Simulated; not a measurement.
# Electronic density of states of 1H-WTe₂ monolayer

1H-WTe₂ monolayer, a = 3.452 Å in the plane. A PBEsol calculation by the program (a plane-wave cutoff of 420 eV and 12 × 12 × 1 k-points). The curves are smoothed (Gaussian, σ = 0.16 eV). Zero is the top of the valence band. Much of the empty weight without a curve is what the projection leaves unassigned; the run counts them as W 6p, though other empty shells have a part in them.

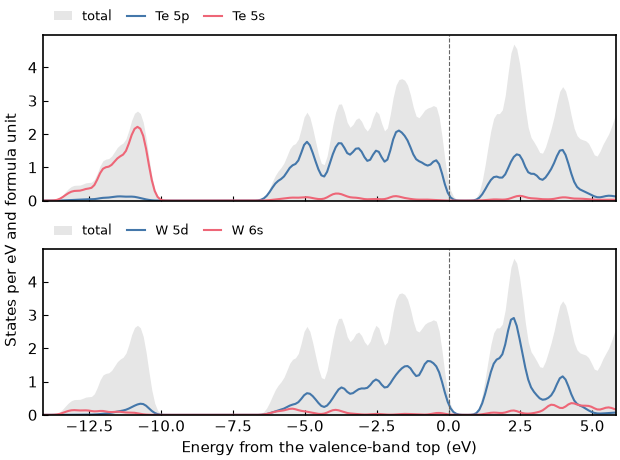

At the top of the valence band, within 1 eV of its edge, the states are a mix of W 5d (55 %) and Te 5p (40 %). Above the gap of 1.3 eV, the first 1.5 eV of empty states are mainly W 5d (61 %) with Te 5p (29 %). The highest peak of filled states in the plot, at about −1.6 eV, is a mix of Te 5p (56 %) and W 5d (38 %).

PBEsol as a rule gives too small a gap. Spin–orbit coupling is left out; with W and Te it would split and shift some states. The stable form of such sheets is the distorted 1T′ one, which has next to no gap.

Cost of the run (SCF, states at listed k-points, fields at the nuclei and DOS, PBEsol, Te2W, 3 atoms, k-mesh 12×12×1, cutoff 420 eV): 10 s of wall time on 4 threads of Arm Neoverse V1, shared host.
